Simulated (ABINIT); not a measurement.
# In (I4/mmm): phonons by linear response

How does In (I4/mmm) vibrate, and is this structure a minimum?

Method: DFT LDA, scalar-relativistic, plane waves, PseudoDojo norm-conserving pseudopotentials, in ABINIT 10.8.3.

### Step 1. Starting point

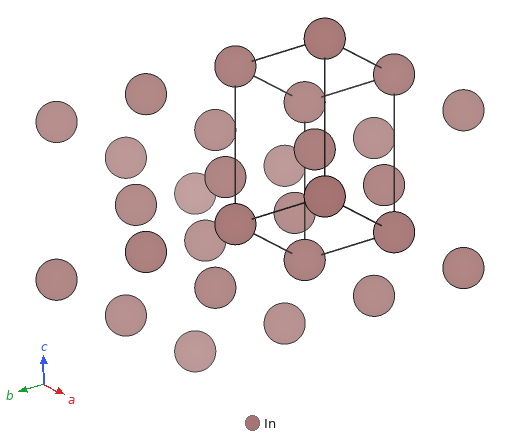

Start, viewed from a free direction; indium brown. 2×3×1 cells are drawn. This picture shows the conventional cell, with its axes. Some periodic images of atoms are drawn too.

### Step 2. A first look

A first run with smearing and empty bands tells whether the crystal has a gap, which decides between fixed occupations and smearing later on.

probe.abi reads:

```
# ground state
tolvrs 1.0d-08
prtden 1
prtwf 1

# basis, mesh and filling
ecut 31.0
ngkpt 8 8 8
nshiftk 1
shiftk 0.0 0.0 0.0
istwfk *1
occopt 7
tsmear 0.005
nband 12
nstep 100
diemac 9.0
prtebands 0
prtgsr 0

# cell and atoms
acell 6.381428328 6.381428328 6.381428328
rprim 
    -0.4813488401 0.4813488401 0.7325343598
    0.4813488401 -0.4813488401 0.7325343598
    0.4813488401 0.4813488401 -0.7325343598
ntypat 1
znucl 49
natom 1
typat 1
xred 
    0.0 0.0 0.0
pp_dirpath "./pseudo"
pseudos "In.upf"
```

Command:

```bash
$ OMP_NUM_THREADS=1 mpirun -n 16 abinit probe.abi > probe.log
```

Numbers of over 12 decimals in the logs are rounded to 6 here.

probe.abo, the main output file:

```text
[banners, grids, parts of the stress and lines that vanish by symmetry left out]
- input  file    -> probe.abi
- output file    -> probe.abo
- root for input  files -> probei
[...]
Symmetries : space group I4/m m m (#139); Bravais tI (body-center tetrag.)
[...]
mpw =        1480          nfft =       32768          nkpt =          59
[...]
== DATASET  1 ==================================================================
[...]
cutoff_energies: {ecut:  31.0, pawecutdg:  -1.0, }
[...]
ETOT  1  -66.190343307665    -6.619E+01 2.526E-01 1.714E+00
 ETOT  2  -66.247741381415    -5.740E-02 1.756E-02 6.641E-01
 ETOT  3  -66.247618938056     1.224E-04 4.001E-03 9.945E-01
 ETOT  4  -66.247898413604    -2.795E-04 1.039E-03 4.613E-03
 ETOT  5  -66.247899820525    -1.407E-06 1.102E-03 1.329E-04
 ETOT  6  -66.247899853429    -3.290E-08 7.772E-04 9.060E-06
 ETOT  7  -66.247899855854    -2.425E-09 9.968E-04 7.712E-11
 At SCF step    7       vres2   =  7.71E-11 < tolvrs=  1.00E-08 =>converged.
[...]
sigma(1 1)=  1.70729339E-04  sigma(3 2)=  0.00000000E+00
  sigma(2 2)=  1.70729339E-04  sigma(3 1)=  0.00000000E+00
  sigma(3 3)=  4.46485503E-05  sigma(2 1)=  0.00000000E+00
[...]
convergence: {deltae: -2.425E-09, res2:  7.712E-11, residm:  9.968E-04, diffor: null, }
etotal    :  -6.62478999E+01
[...]
sigma(1 1)=  1.70729339E-04  sigma(3 2)=  0.00000000E+00
  sigma(2 2)=  1.70729339E-04  sigma(3 1)=  0.00000000E+00
  sigma(3 3)=  4.46485503E-05  sigma(2 1)=  0.00000000E+00
[...]
- sigma(1 1)=  5.02303058E+00  sigma(3 2)=  0.00000000E+00
- sigma(2 2)=  5.02303058E+00  sigma(3 1)=  0.00000000E+00
- sigma(3 3)=  1.31360570E+00  sigma(2 1)=  0.00000000E+00
[...]
fcart     -0.0000000000E+00 -0.0000000000E+00 -0.0000000000E+00
           strten      1.7072933931E-04  1.7072933931E-04  4.4648550343E-05
================================================================================

[key lines of the parts left out:]
pressure_GPa:  -3.7866E+00
```

It took 2.8 s on 16 MPI ranks of Arm Neoverse V2, shared host.

This step gave:

- volume per atom: 26.14 Å³
- pressure: -3.787 GPa
- gap on the k-mesh: 0 eV

No gap opens on this mesh, so smearing is kept; the printed pressure holds the stress of the finite basis too.

### Step 3. Relaxing the cell and atoms

The harmonic expansion needs vanishing forces, and a free crystal bears no stress, so cell and atoms are brought to rest. Stress is more sensitive to the basis than forces are: the last 3 Ha under the cutoff are smoothed with ecutsm, and the cutoff is raised above that of the later runs.

relax.abi reads:

```
# relaxation
ionmov 2
optcell 2
dilatmx 1.08
ntime 40
tolmxf 1.0d-05
tolvrs 1.0d-14
prtwf 0
prtden 0
chksymtnons 0

# basis, mesh and filling
ecut 39.0
ecutsm 3.0
ngkpt 12 12 12
nshiftk 1
shiftk 0.0 0.0 0.0
istwfk *1
occopt 7
tsmear 0.01
nband 12
nstep 100
diemac 1000000.0
prtebands 0
prtgsr 0

# cell and atoms
acell 6.381428328 6.381428328 6.381428328
rprim 
    -0.4813488401 0.4813488401 0.7325343598
    0.4813488401 -0.4813488401 0.7325343598
    0.4813488401 0.4813488401 -0.7325343598
ntypat 1
znucl 49
natom 1
typat 1
xred 
    0.0 0.0 0.0
pp_dirpath "./pseudo"
pseudos "In.upf"
```

Command:

```bash
$ OMP_NUM_THREADS=1 mpirun -n 16 abinit relax.abi > relax.log
```

relax.abo, the main output file:

```text
[banners, grids, parts of the stress and lines that vanish by symmetry left out]
- input  file    -> relax.abi
- output file    -> relax.abo
- root for input  files -> relaxi
[...]
Symmetries : space group I4/m m m (#139); Bravais tI (body-center tetrag.)
[...]
mpw =        2607          nfft =       64000          nkpt =         163
[...]
== DATASET  1 ==================================================================
[...]
cutoff_energies: {ecut:  39.0, pawecutdg:  -1.0, }
[...]
ETOT  1  -66.186895357046    -6.619E+01 4.404E-01 3.177E+00
 ETOT  2  -66.248500110399    -6.160E-02 3.432E-02 1.676E+00
 ETOT  3  -66.248522588341    -2.248E-05 8.803E-03 1.187E+00
 ETOT  4  -66.248701880554    -1.793E-04 3.741E-03 1.677E-02
 ETOT  5  -66.248704456493    -2.576E-06 1.626E-03 5.048E-04
[...]
At SCF step   10       vres2   =  9.96E-16 < tolvrs=  1.00E-14 =>converged.
[...]
sigma(1 1)=  9.03004763E-05  sigma(3 2)=  0.00000000E+00
  sigma(2 2)=  9.03004763E-05  sigma(3 1)=  0.00000000E+00
  sigma(3 3)=  7.97095793E-05  sigma(2 1)=  0.00000000E+00
[...]
convergence: {deltae:  2.686E-12, res2:  9.962E-16, residm:  9.708E-04, diffor: null, }
etotal    :  -6.62487045E+01
[...]
ETOT  1  -66.248478449294    -6.625E+01 5.327E-02 3.983E+00
[...]
At SCF step    9       vres2   =  6.27E-15 < tolvrs=  1.00E-14 =>converged.
[...]
sigma(1 1)=  8.02778866E-05  sigma(3 2)=  0.00000000E+00
  sigma(2 2)=  8.02778866E-05  sigma(3 1)=  0.00000000E+00
  sigma(3 3)=  7.04199105E-05  sigma(2 1)=  0.00000000E+00
[...]
convergence: {deltae:  5.414E-12, res2:  6.269E-15, residm:  2.323E-03, diffor: null, }
etotal    :  -6.62488175E+01
[...]
ETOT  1  -66.232869424003    -6.623E+01 3.278E+03 2.030E+02
[...]
At SCF step   10       vres2   =  4.45E-16 < tolvrs=  1.00E-14 =>converged.
[...]
sigma(1 1)= -9.42018647E-06  sigma(3 2)=  0.00000000E+00
  sigma(2 2)= -9.42018647E-06  sigma(3 1)=  0.00000000E+00
  sigma(3 3)= -1.21903862E-05  sigma(2 1)=  0.00000000E+00
[...]
convergence: {deltae: -1.364E-12, res2:  4.446E-16, residm:  4.132E+00, diffor: null, }
etotal    :  -6.62491758E+01
[...]
ETOT  1  -66.248951398575    -6.625E+01 6.376E-05 2.734E+00
[...]
At SCF step    9       vres2   =  2.46E-15 < tolvrs=  1.00E-14 =>converged.
[...]
sigma(1 1)=  2.06084787E-06  sigma(3 2)=  0.00000000E+00
  sigma(2 2)=  2.06084787E-06  sigma(3 1)=  0.00000000E+00
  sigma(3 3)= -1.62679813E-06  sigma(2 1)=  0.00000000E+00
[...]
convergence: {deltae: -6.111E-13, res2:  2.461E-15, residm:  1.619E-05, diffor: null, }
etotal    :  -6.62491808E+01
[...]
ETOT  1  -66.249179445825    -6.625E+01 1.717E-05 1.741E-02
[...]
sigma(1 1)=  1.15060589E-06  sigma(3 2)=  0.00000000E+00
  sigma(2 2)=  1.15060589E-06  sigma(3 1)=  0.00000000E+00
[...]
convergence: {deltae: -6.253E-13, res2:  2.762E-15, residm:  1.548E-05, diffor: null, }
etotal    :  -6.62491809E+01
[...]
ETOT  1  -66.249180521987    -6.625E+01 2.496E-03 5.368E-03
[...]
convergence: {deltae:  2.871E-12, res2:  6.505E-16, residm:  1.014E-05, diffor: null, }
etotal    :  -6.62491810E+01
[...]
ETOT  1  -66.249177091038    -6.625E+01 2.332E+01 4.819E-02
[...]
convergence: {deltae: -1.521E-12, res2:  7.889E-15, residm:  3.824E-03, diffor: null, }
etotal    :  -6.62491813E+01
[...]
ETOT  1  -66.249169169128    -6.625E+01 4.724E-01 1.388E-01
[...]
convergence: {deltae: -3.567E-12, res2:  2.519E-16, residm:  6.776E-05, diffor: null, }
etotal    :  -6.62491820E+01
[...]
ETOT  1  -66.249136187907    -6.625E+01 8.598E+01 4.852E-01
[...]
convergence: {deltae:  1.108E-12, res2:  1.560E-15, residm:  2.453E-04, diffor: null, }
etotal    :  -6.62491832E+01
[...]
ETOT  1  -66.249166476980    -6.625E+01 1.331E-02 1.840E-01
[...]
convergence: {deltae: -3.482E-12, res2:  7.961E-16, residm:  1.322E-04, diffor: null, }
etotal    :  -6.62491844E+01
[...]
ETOT  1  -66.249141351771    -6.625E+01 1.390E-02 5.107E-01
[...]
At SCF step    9       vres2   =  1.07E-15 < tolvrs=  1.00E-14 =>converged.
[...]
sigma(2 2)= -1.07338954E-06  sigma(3 1)=  0.00000000E+00
  sigma(3 3)= -6.42194068E-07  sigma(2 1)=  0.00000000E+00
[...]
convergence: {deltae: -6.111E-13, res2:  1.071E-15, residm:  7.803E-05, diffor: null, }
etotal    :  -6.62491857E+01
[...]
ETOT  1  -66.249183292677    -6.625E+01 2.400E-04 2.774E-02
[...]
ETOT  7  -66.249185751677     3.126E-13 4.306E-05 3.230E-12
 ETOT  8  -66.249185751680    -3.098E-12 1.637E-04 4.253E-15
 At SCF step    8       vres2   =  4.25E-15 < tolvrs=  1.00E-14 =>converged.
[...]
sigma(1 1)=  4.87886553E-09  sigma(3 2)=  0.00000000E+00
  sigma(2 2)=  4.87886552E-09  sigma(3 1)=  0.00000000E+00
  sigma(3 3)=  1.99958909E-08  sigma(2 1)=  0.00000000E+00
[...]
convergence: {deltae: -3.098E-12, res2:  4.253E-15, residm:  1.637E-04, diffor: null, }
etotal    :  -6.62491858E+01
[...]
At Broyd/MD step  12, gradients are converged :
[...]
sigma(1 1)=  4.87886553E-09  sigma(3 2)=  0.00000000E+00
  sigma(2 2)=  4.87886552E-09  sigma(3 1)=  0.00000000E+00
  sigma(3 3)=  1.99958909E-08  sigma(2 1)=  0.00000000E+00
[...]
- sigma(1 1)=  1.43541180E-04  sigma(3 2)=  0.00000000E+00
- sigma(2 2)=  1.43541179E-04  sigma(3 1)=  0.00000000E+00
- sigma(3 3)=  5.88299423E-04  sigma(2 1)=  0.00000000E+00
[...]
fcart     -0.0000000000E+00 -0.0000000000E+00 -0.0000000000E+00
           strten      4.8788655286E-09  4.8788655234E-09  1.9995890947E-08
================================================================================

[key lines of the parts left out:]
pressure_GPa:  -2.9179E-04
Total energy (etotal) [Ha]= -6.62491857516798E+01
```

Elapsed: 1.9 min, on 16 MPI ranks; 31 min of CPU time.

The steps of the relaxation:

```tsv
step	energy less that of the first step (eV)	largest force (eV/Å)	volume (Å³)
1	0.0000	0.0000	26.14
2	-0.0031	0.0000	25.94
3	-0.0128	0.0000	24.47
4	-0.0130	0.0000	24.63
5	-0.0130	0.0000	24.62
6	-0.0130	0.0000	24.61
7	-0.0130	0.0000	24.59
8	-0.0130	0.0000	24.57
9	-0.0130	0.0000	24.55
10	-0.0131	0.0000	24.56
11	-0.0131	0.0000	24.63
12	-0.0131	0.0000	24.64
```

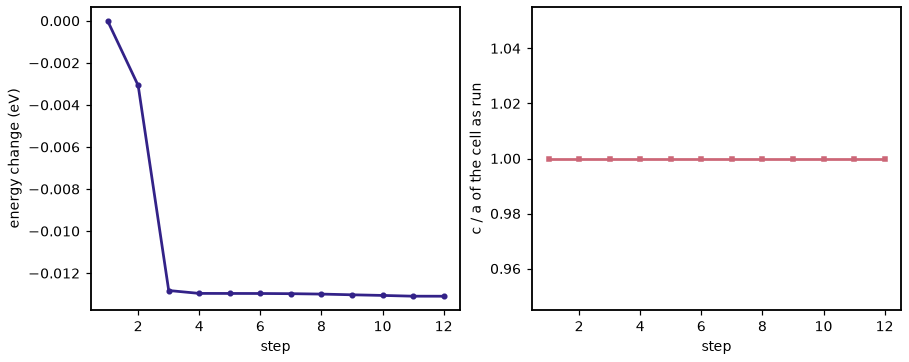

Energy and cell shape along the relaxation.

```tsv
conventional cell, symmetrised	before	after	change
a (Å)	3.251	3.165	-2.6 %
b (Å)	3.251	3.165	-2.6 %
c (Å)	4.947	4.919	-0.6 %
volume (Å³/atom)	26.14	24.64	-5.7 %
```

The relaxed structure:

```xyz
1
Lattice="-1.5826 1.5826 2.4595 1.5826 -1.5826 2.4595 1.5826 1.5826 -2.4595" Properties=species:S:1:pos:R:3 pbc="T T T"
In    0.0000    0.0000    0.0000
```

This step gave:

| Item | Value |
| --- | --- |
| volume per atom | 24.64 Å³ |
| pressure | -2.92e-4 GPa |

The volume changes by -5.7 % in this run and stands -5.7 % from the first cell.

### Step 4. Self-consistent run for the response

First-order wavefunctions inherit every error of the ground state, hence the very tight tolvrs. Smearing stays on, as the first look found no gap above 0.3 eV.

gs.abi reads:

```
# ground state
tolvrs 1.0d-16
prtden 1
prtwf 1

# basis, mesh and filling
ecut 31.0
ngkpt 12 12 12
nshiftk 1
shiftk 0.0 0.0 0.0
istwfk *1
occopt 7
tsmear 0.01
nband 12
nstep 100
diemac 1000000.0
prtebands 0
prtgsr 0

# cell and atoms
acell 6.284169615 6.284169615 6.284169615
rprim 
    -0.4759066358 0.4759066358 0.7396118902
    0.4759066358 -0.4759066358 0.7396118902
    0.4759066358 0.4759066358 -0.7396118902
ntypat 1
znucl 49
natom 1
typat 1
xred 
    0.0 0.0 0.0
pp_dirpath "./pseudo"
pseudos "In.upf"
```

Command:

```bash
$ OMP_NUM_THREADS=1 mpirun -n 16 abinit gs.abi > gs.log
```

gs.abo, the main output file:

```text
[banners, grids, parts of the stress and lines that vanish by symmetry left out]
- input  file    -> gs.abi
- output file    -> gs.abo
- root for input  files -> gsi
[...]
Symmetries : space group I4/m m m (#139); Bravais tI (body-center tetrag.)
[...]
mpw =        1412          nfft =       32768          nkpt =         163
[...]
== DATASET  1 ==================================================================
[...]
cutoff_energies: {ecut:  31.0, pawecutdg:  -1.0, }
[...]
ETOT  1  -66.200068767318    -6.620E+01 2.852E-01 2.598E+00
 ETOT  2  -66.248752785862    -4.868E-02 4.293E-02 3.885E-01
 ETOT  3  -66.248735858018     1.693E-05 3.891E-03 3.610E-01
 ETOT  4  -66.248834729164    -9.887E-05 5.232E-03 2.098E-03
 ETOT  5  -66.248835391649    -6.625E-07 2.799E-03 5.759E-05
[...]
ETOT 10  -66.248835406821    -1.421E-12 8.167E-04 2.473E-16
 ETOT 11  -66.248835406819     2.117E-12 7.027E-04 1.453E-18
 At SCF step   11       vres2   =  1.45E-18 < tolvrs=  1.00E-16 =>converged.
[...]
sigma(1 1)=  3.96715438E-05  sigma(3 2)=  0.00000000E+00
  sigma(2 2)=  3.96715438E-05  sigma(3 1)=  0.00000000E+00
  sigma(3 3)=  3.95097553E-05  sigma(2 1)=  0.00000000E+00
[...]
convergence: {deltae:  2.117E-12, res2:  1.453E-18, residm:  7.027E-04, diffor: null, }
etotal    :  -6.62488354E+01
[...]
sigma(1 1)=  3.96715438E-05  sigma(3 2)=  0.00000000E+00
  sigma(2 2)=  3.96715438E-05  sigma(3 1)=  0.00000000E+00
  sigma(3 3)=  3.95097553E-05  sigma(2 1)=  0.00000000E+00
[...]
- sigma(1 1)=  1.16717712E+00  sigma(3 2)=  0.00000000E+00
- sigma(2 2)=  1.16717712E+00  sigma(3 1)=  0.00000000E+00
- sigma(3 3)=  1.16241713E+00  sigma(2 1)=  0.00000000E+00
[...]
fcart     -0.0000000000E+00 -0.0000000000E+00 -0.0000000000E+00
           strten      3.9671543827E-05  3.9671543827E-05  3.9509755329E-05
================================================================================

[key lines of the parts left out:]
pressure_GPa:  -1.1656E+00
```

It took 5.8 s on 16 MPI ranks; 90 s of CPU time.

Numbers from this step:

```
pressure : -1.166 GPa
```

The cell stands at -1.2 GPa: the relaxation ran with a smoothed and higher cutoff, and the difference is a stress of the finite basis.

[end of part 1 of 3]

[Host names and launcher messages were left out of these logs when they were recorded.]

[Logs are printed without paths, hosts, clocks, repeated set-up lines and the standing remarks that a program may print on its own settings, such as how far it seeks lower states.]

[Hosts, paths, dates, database ids (printed as entryN), source tags and the programs' standing remarks are cut or masked in the printed files.]
